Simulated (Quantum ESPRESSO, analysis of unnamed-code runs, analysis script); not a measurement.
# How much does a low cutoff cost V_O in Al2O3 (R-3c)? (Quantum ESPRESSO)

Aim: the levels and formation energies of V_O in Al2O3 (R-3c), first at a low plane-wave cutoff, which gives cheap structures, then at a higher one. The model is a cell of 80 host atoms with 1 O taken out.

Calculated with Quantum ESPRESSO 7.5; two cutoffs on one cell.

## 1. The starting structure

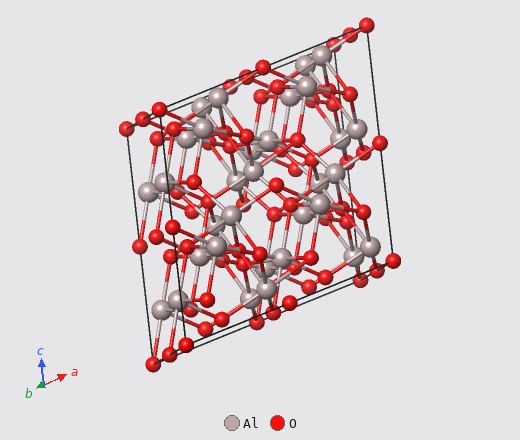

The starting structure, seen slightly off an axis (aluminium light grey, oxygen red). Bonds to atoms that aren't drawn are left out. Some periodic images of atoms are drawn too.

The cell holds 79 atoms: 32 Al and 47 O. Cell: a = 10.147 Å, b = 10.147 Å, c = 10.147 Å, α = 55.4°, β = 55.4°, γ = 55.4°. It derives from Al2O3 (space group R-3c). Nearest the centre at fractional (0.625, 0.278, 0.472): Al2 at 1.84 Å, Al41 at 1.84 Å, Al52 at 1.95 Å, Al53 at 1.95 Å, O79 at 2.50 Å, O16 at 2.50 Å, O57 at 2.59 Å, O18 at 2.59 Å.

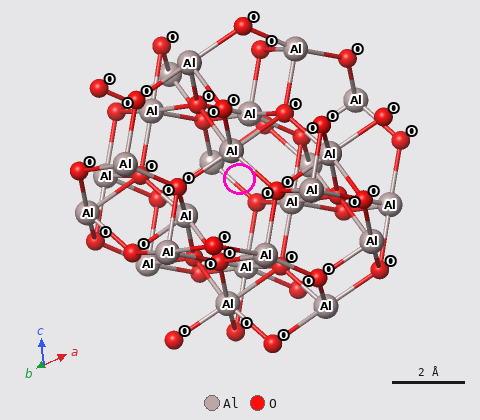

The atoms within 5 Å of the centre. A ring marks the centre wherever it is empty.

Coordinates:

```xyz
79
Lattice="4.7131 2.7211 8.5647 -4.7131 2.7211 8.5647 0.0000 -5.4422 8.5647" Properties=species:S:1:pos:R:3 pbc="T T T"
Al    0.0000    0.0000    8.3236
Al    0.0000    0.0000   10.9469
Al    0.0000    0.0000    1.9001
Al    0.0000    0.0000    4.5234
O     0.9151   -1.3605    5.3529
O     1.6358    0.1122    7.4941
O    -1.6358   -0.1122    5.3529
O     0.7207    1.4727    5.3529
O    -0.7207   -1.4727    7.4941
O    -0.9151    1.3605    7.4941
Al    0.0000   -2.7211   12.6060
Al    0.0000   -2.7211   15.2292
Al    0.0000   -2.7211    6.1825
Al    0.0000   -2.7211    8.8057
O     0.9151   -4.0816    9.6353
O     1.6358   -2.6089   11.7764
O    -1.6358   -2.8333    9.6353
O     0.7207   -1.2483    9.6353
O    -0.7207   -4.1938   11.7764
O    -0.9151   -1.3605   11.7764
Al   -2.3565    1.3605   12.6060
Al   -2.3565    1.3605   15.2292
Al   -2.3565    1.3605    6.1825
Al   -2.3565    1.3605    8.8057
O    -1.4415    0.0000    9.6353
O    -0.7207    1.4727   11.7764
O    -3.9923    1.2483    9.6353
O    -1.6358    2.8333    9.6353
O    -3.0773   -0.1122   11.7764
O    -3.2716    2.7211   11.7764
Al   -2.3565   -1.3605   16.8883
Al   -2.3565   -1.3605   19.5116
Al   -2.3565   -1.3605   10.4648
Al   -2.3565   -1.3605   13.0880
O    -1.4415   -2.7211   13.9176
O    -0.7207   -1.2483   16.0588
O    -3.9923   -1.4727   13.9176
O    -1.6358    0.1122   13.9176
O    -3.0773   -2.8333   16.0588
O    -3.2716    0.0000   16.0588
Al    2.3565    1.3605   12.6060
Al    2.3565    1.3605   15.2292
Al    2.3565    1.3605    6.1825
Al    2.3565    1.3605    8.8057
O     3.2716    0.0000    9.6353
O     3.9923    1.4727   11.7764
O     0.7207    1.2483    9.6353
O     3.0773    2.8333    9.6353
O     1.4415    2.7211   11.7764
Al    2.3565   -1.3605   16.8883
Al    2.3565   -1.3605   19.5116
Al    2.3565   -1.3605   10.4648
Al    2.3565   -1.3605   13.0880
O     3.2716   -2.7211   13.9176
O     3.9923   -1.2483   16.0588
O     0.7207   -1.4727   13.9176
O     3.0773    0.1122   13.9176
O     1.6358   -2.8333   16.0588
O     1.4415    0.0000   16.0588
Al    0.0000    2.7211   16.8883
Al    0.0000    2.7211   19.5116
Al    0.0000    2.7211   10.4648
Al    0.0000    2.7211   13.0880
O     0.9151    1.3605   13.9176
O     1.6358    2.8333   16.0588
O    -1.6358    2.6089   13.9176
O     0.7207    4.1938   13.9176
O    -0.7207    1.2483   16.0588
O    -0.9151    4.0816   16.0588
Al    0.0000    0.0000   21.1707
Al    0.0000    0.0000   23.7939
Al    0.0000    0.0000   14.7472
Al    0.0000    0.0000   17.3704
O     0.9151   -1.3605   18.1999
O     1.6358    0.1122   20.3411
O    -1.6358   -0.1122   18.1999
O     0.7207    1.4727   18.1999
O    -0.7207   -1.4727   20.3411
O    -0.9151    1.3605   20.3411
```

Screening for the image-charge correction: ε∞ = (3.30, 3.30, 3.26) along x, y and z, ε0 = (9.71, 9.71, 11.85) along x, y and z, from a response run on this crystal (DFPT, PBEsol, ph.x of Quantum ESPRESSO) at that run's own cell.

The relaxed host is scaled by −1.4 % along all axes; the dielectric constants are those of the unstrained host.

The cell's shortest repeat is 9.4 Å.

## 2. The charge states at 27 Ry

Each charge needs its own total energy at its own relaxed structure. The first state starts from small random displacements of the atoms near the defect, and the others from the structure of a charge already relaxed. A uniform background keeps charged cells neutral.

Method: Quantum ESPRESSO plane-wave DFT, PBEsol, GBRV 1.5 PBEsol potentials. One state in full; the table below says how the others differ.

pw.in reads:

```
&CONTROL
  calculation = 'relax'
  prefix = 'pwscf'
  outdir = './tmp'
  pseudo_dir = './pseudo'
  tprnfor = .true.
  disk_io = 'low'
  nstep = 70
  forc_conv_thr = 0.0019
  etot_conv_thr = 0.0001
/
&SYSTEM
  ibrav = 0
  nat = 79
  ntyp = 2
  ecutwfc = 27
  ecutrho = 216
  nbnd = 192
  occupations = 'fixed'
  tot_charge = 2
  nosym = .true.
/
&ELECTRONS
  conv_thr = 8d-08
  electron_maxstep = 100
  mixing_beta = 0.5
/
&IONS
  ion_dynamics = 'bfgs'
/
ATOMIC_SPECIES
Al    26.9815 al_pbesol_v1.uspp.F.UPF
O     15.9990 o_pbesol_v1.2.uspp.F.UPF
CELL_PARAMETERS angstrom
   4.7130616106    2.7210874416    8.5646766432
  -4.7130616106    2.7210874416    8.5646766432
   0.0000000000   -5.4421748834    8.5646766432
ATOMIC_POSITIONS crystal
Al     0.3239524844    0.3239524844    0.3239524844
Al     0.4298526644    0.4198731506    0.4269394283
[... 13 atom lines left out ...]
O      0.4730212231    0.1205122878    0.7764552432
[... 1 atom line left out ...]
O      0.3778789007    0.2249955209    0.5275910622
[... 22 atom lines left out ...]
Al     0.8266183640    0.3182271768    0.3278769383
[... 3 atom lines left out ...]
O      0.7217252560    0.0295095230    0.3695268565
[... 1 atom line left out ...]
O      0.5289601205    0.3801833527    0.2168895253
[... 4 atom lines left out ...]
Al     0.5771781500    0.0711942524    0.5696304110
Al     0.6802351080    0.1733474141    0.6715928046
[... 2 atom lines left out ...]
O      0.5244977579    0.3718073412    0.7278608578
O      0.8735548308    0.2173037102    0.5294447036
[... 6 atom lines left out ...]
O      0.7225153440    0.5259070022    0.3805697016
[... 14 atom lines left out ...]
O      0.7734134871    0.9710738673    0.6253738373
K_POINTS crystal
1
0.25 0.25 0.25 1.0
```

pp_potential.in reads:

```
&INPUTPP
  prefix = 'pwscf'
  outdir = './tmp'
  filplot = 'potential.dat'
  plot_num = 11
/
&PLOT
  nfile = 1
  filepp(1) = 'potential.dat'
  iflag = 3
  output_format = 6
  fileout = 'potential.cube'
/
```

Run with:

```bash
$ OMP_NUM_THREADS=1 mpirun -n 4 pw.x -in pw.in > pw.out
$ OMP_NUM_THREADS=1 mpirun -n 4 pp.x -in pp_potential.in > pp_potential.out
```

Output:

```text
[shortened: banners, details of potentials and solvers, and blank lines are left out]
     one sub-group per band group will be used
     scalapack distributed-memory algorithm (size of sub-group:  2*  2 procs)
     bravais-lattice index     =            0
     lattice parameter (alat)  =      19.1759  a.u.
     unit-cell volume          =    4447.3820 (a.u.)^3
     number of atoms/cell      =           79
     number of atomic types    =            2
     number of electrons       =       376.00
     number of Kohn-Sham states=          192
     kinetic-energy cutoff     =      27.0000  Ry
     charge density cutoff     =     216.0000  Ry
     scf convergence threshold =      8.0E-08
     mixing beta               =       0.5000
     number of iterations used =            8  plain     mixing
     energy convergence thresh.=      1.0E-04
     force convergence thresh. =      1.9E-03
     Exchange-correlation= SLA  PW   PSX  PSC
                           (   1   4  10   8   0   0   0)
[...]
total energy              =   -1738.92962489 Ry
     estimated scf accuracy    <          4.9E-09 Ry
     iteration #  6     ecut=    27.00 Ry     beta= 0.50
[...]
k = 0.0000 0.0000 0.2962 ( 10542 PWs)   bands (ev):
   -11.4963 -10.9652 -10.5820 -10.5096 -10.4339 -10.4065 -10.3623 -10.3441
[...]
highest occupied, lowest unoccupied level (ev):     7.8408   11.4585
!    total energy              =   -1738.92962489 Ry
     estimated scf accuracy    <          2.7E-10 Ry
[...]
convergence has been achieved in   6 iterations
     Forces acting on atoms (cartesian axes, Ry/au):
     atom    1 type  1   force =     0.00016727    0.00003862   -0.00018021
[...]
Total force =     0.005528     Total SCF correction =     0.000034
[...]
bfgs converged in  12 scf cycles and  11 bfgs steps
[...]
End of BFGS Geometry Optimization
     Final energy             =   -1738.9296248941 Ry
[...]
ATOMIC_POSITIONS (crystal)
Al               0.3220185931        0.3218636568        0.3214632535
[...]
JOB DONE.
```

Run time: 6.2 min. Hardware: 4 MPI ranks of Arm Neoverse V1, shared host; peak memory 1.4 GiB; 25 min of CPU time.

The runs, on 4 MPI ranks of Arm Neoverse V1, shared host:

```csv
charge,moment held (μB),k-points,occupations,outcome,force calls,largest force component (eV/Å),time
+2,no spin,"one point at (¼, ¼, ¼)",fixed,converged,12,0.025,6.2 min
0,no spin,"one point at (¼, ¼, ¼)",fixed,converged,13,0.020,6.3 min
+1,1,"one point at (¼, ¼, ¼)",fixed,converged,10,0.028,11 min
```

## 3. The charge states at 40 Ry

Each charge needs its own total energy at its own relaxed structure. These runs start from structures relaxed at a lower cutoff in the same cell. A uniform background keeps charged cells neutral.

Method: Quantum ESPRESSO plane-wave DFT, PBEsol, GBRV 1.5 PBEsol potentials. One state in full; the table below says how the others differ.

pw.in reads:

```
&CONTROL
  calculation = 'relax'
  prefix = 'pwscf'
  outdir = './tmp'
  pseudo_dir = './pseudo'
  tprnfor = .true.
  disk_io = 'low'
  nstep = 70
  forc_conv_thr = 0.00097
  etot_conv_thr = 0.0001
/
&SYSTEM
  ibrav = 0
  nat = 79
  ntyp = 2
  ecutwfc = 40
  ecutrho = 324
  nbnd = 192
  occupations = 'fixed'
  tot_charge = 2
  nosym = .true.
/
&ELECTRONS
  conv_thr = 8d-08
  electron_maxstep = 100
  mixing_beta = 0.5
/
&IONS
  ion_dynamics = 'bfgs'
/
ATOMIC_SPECIES
Al    26.9815 al_pbesol_v1.uspp.F.UPF
O     15.9990 o_pbesol_v1.2.uspp.F.UPF
CELL_PARAMETERS angstrom
   4.7130616106    2.7210874416    8.5646766432
  -4.7130616106    2.7210874416    8.5646766432
   0.0000000000   -5.4421748834    8.5646766432
ATOMIC_POSITIONS crystal
Al     0.3220185931    0.3218636568    0.3214632535
Al     0.3986165237    0.4449157513    0.4188074266
[... 13 atom lines left out ...]
O      0.4787882730    0.1302779417    0.7642954004
[... 1 atom line left out ...]
O      0.3802155321    0.2251598421    0.5265943422
[... 22 atom lines left out ...]
Al     0.8518987755    0.3308497293    0.3047285803
[... 3 atom lines left out ...]
O      0.7184469995    0.0368435244    0.3774225889
[... 1 atom line left out ...]
O      0.5289619607    0.3748646955    0.2289462424
[... 4 atom lines left out ...]
Al     0.5684212143    0.0558663396    0.5837617421
Al     0.6819475008    0.1659012453    0.6938077988
[... 2 atom lines left out ...]
O      0.5320049145    0.3722939076    0.7126718534
O      0.8701844006    0.2231112777    0.5244460705
[... 6 atom lines left out ...]
O      0.7216586014    0.5208635017    0.3746553693
[... 14 atom lines left out ...]
O      0.7716630453    0.9853757875    0.6193802754
K_POINTS crystal
1
0.25 0.25 0.25 1.0
```

pp_potential.in is that of step 2.

Output:

```text
[shortened: banners, details of potentials and solvers, and blank lines are left out]
[banner, memory and clock lines left out]
     one sub-group per band group will be used
     bravais-lattice index     =            0
     lattice parameter (alat)  =      19.1759  a.u.
     unit-cell volume          =    4447.3820 (a.u.)^3
     number of atoms/cell      =           79
     number of atomic types    =            2
     number of electrons       =       376.00
     number of Kohn-Sham states=          192
     kinetic-energy cutoff     =      40.0000  Ry
     charge density cutoff     =     324.0000  Ry
     scf convergence threshold =      8.0E-08
     mixing beta               =       0.5000
     number of iterations used =            8  plain     mixing
     energy convergence thresh.=      1.0E-04
     force convergence thresh. =      9.7E-04
     Exchange-correlation= SLA  PW   PSX  PSC
                           (   1   4  10   8   0   0   0)
     nstep                     =           70
[...]
energy             new  =   -1740.1809400352 Ry
     new trust radius        =       0.0029004114 bohr
[...]
ATOMIC_POSITIONS (crystal)
Al               0.3220260782        0.3218595243        0.3214635262
[...]
Self-consistent Calculation
[...]
k = 0.0000 0.0000 0.2962 ( 18945 PWs)   bands (ev):
   -11.4514 -10.9178 -10.5316 -10.4589 -10.3826 -10.3562 -10.3106 -10.2932
[...]
highest occupied, lowest unoccupied level (ev):     7.8396   11.4476
!    total energy              =   -1740.18117523 Ry
[...]
convergence has been achieved in   6 iterations
     Forces acting on atoms (cartesian axes, Ry/au):
     atom    1 type  1   force =     0.00005470    0.00004568    0.00004936
[...]
Total force =     0.003519     Total SCF correction =     0.000043
[...]
bfgs converged in   3 scf cycles and   2 bfgs steps
[...]
End of BFGS Geometry Optimization
     Final energy             =   -1740.1811752350 Ry
[...]
ATOMIC_POSITIONS (crystal)
Al               0.3220418183        0.3218508846        0.3214679801
```

It took 2.9 min on 4 MPI ranks; peak memory 2.4 GiB.

The runs, on 4 MPI ranks of Arm Neoverse V1, shared host:

```csv
charge,moment held (μB),k-points,occupations,outcome,force calls,largest force component (eV/Å),time
+2,no spin,"one point at (¼, ¼, ¼)",fixed,converged,3,0.022,2.9 min
0,no spin,"one point at (¼, ¼, ¼)",fixed,converged,3,0.015,3 min
+1,1,"one point at (¼, ¼, ¼)",fixed,converged,3,0.016,6.1 min
```

## 4. Corrections

A charged cell interacts with its periodic copies and the background. The energy of a point charge, screened by the host's static dielectric constant, removes the leading part. The potential at far atoms (Gaussian weight of 0.7 Å), less the host's and less the model's, gives a shift, which enters times the charge. Each cutoff has its own host run, band edges and elemental references.

The cutoff of 27 Ry, by state, in eV:

```
charge  moment (μB)  energy over the host, electrons at the valence top  point-charge term  shift at far sites  its spread  correction
    +2            0                                             437.496              0.921              -0.194       0.078       0.533
     0            0                                             442.818              0.000              -0.106       0.022       0.000
    +1            1                                             440.129              0.230              -0.151       0.030       0.080
```

The cutoff of 40 Ry, by state, in eV:

```
charge  moment (μB)  energy over the host, electrons at the valence top  point-charge term  shift at far sites  its spread  correction
    +2            0                                             437.796              0.921              -0.193       0.079       0.535
     0            0                                             443.187              0.000              -0.104       0.022       0.000
    +1            1                                             440.461              0.230              -0.149       0.031       0.081
```

## 5. Side by side

Gap and levels in eV, each from its own valence top; in brackets without the correction:

| cutoff | gap | (+2/+1) | (+1/0) |
| --- | --- | --- | --- |
| 27 Ry | 6.420 | 2.179 (2.633) | 2.610 (2.689) |
| 40 Ry | 6.512 | 2.211 (2.665) | 2.645 (2.726) |

Formation energies in eV, Fermi level at the valence top, the exchanged atoms taken from or given to their elements:

| charge | 27 Ry | 40 Ry | difference |
| --- | --- | --- | --- |
| +2 | 1.973 | 1.881 | -0.092 |
| +1 | 4.152 | 4.092 | -0.060 |
| 0 | 6.761 | 6.737 | -0.024 |

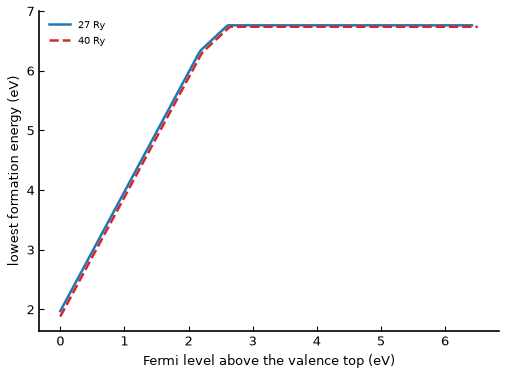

Lowest formation energy against the Fermi level, by cutoff.

## 6. Outcome

| Item | Value |
| --- | --- |
| difference in the gap | 0.092 eV |
| largest difference in a level | 0.035 eV |
| largest difference in a formation energy | 0.092 eV |

What this shows: The corrected levels differ by at most 0.035 eV, at (+1/0), the gaps by 0.092 eV and the formation energies by 0.092 eV. The cutoff of 27 Ry gives (+2/+1) at 2.18 and (+1/0) at 2.61 eV above the valence top, in a gap of 6.42 eV (charges 0 to +2 were run). The cutoff of 40 Ry gives (+2/+1) at 2.21 and (+1/0) at 2.64 eV above the valence top, in a gap of 6.51 eV (charges 0 to +2 were run). From the first structures the second relaxations gained at most 0.003 eV. The remarks that follow take the numbers of the cutoff of 40 Ry. The cell is strained by -1.40 % along each axis, and the dielectric constants are those of the unstrained crystal. The potential shift scatters over the far sites; times the charge that is up to 0.16 eV, a measure of how far the corrections hold. Under Al-rich conditions the lowest formation energy of the charges run is negative for Fermi levels from 0.00 to 1.63 eV. The elemental reference is the O2 molecule, taken at 0 K, with no correction of the binding and no zero-point energy. Core time for the states listed: 1.6 h with the cutoff of 27 Ry, the first from displaced ideal sites and the others chained to it, 48 min with the cutoff of 40 Ry from relaxed ones, on shared hosts. Two cutoffs alone don't show that the higher one is converged. Keep in mind: one k-point off the zone centre stands for the whole zone; PBEsol makes the gap too small and tends to spread out bound carriers.

[Logs are printed without paths, hosts, clocks, repeated set-up lines and the standing remarks that a program may print on its own settings, such as how far it seeks lower states.]

[Hosts, paths, dates, database ids (printed as entryN), source tags and the programs' standing remarks are cut or masked in the printed files.]

[Where a table of states has a column of steps, it counts the stored structures, which are thinned; the runs took as many ionic steps or more.]

[For some hosts the program warned that the k-mesh of the response run may be too coarse for force constants and the static dielectric constant; such warnings are not shown here.]
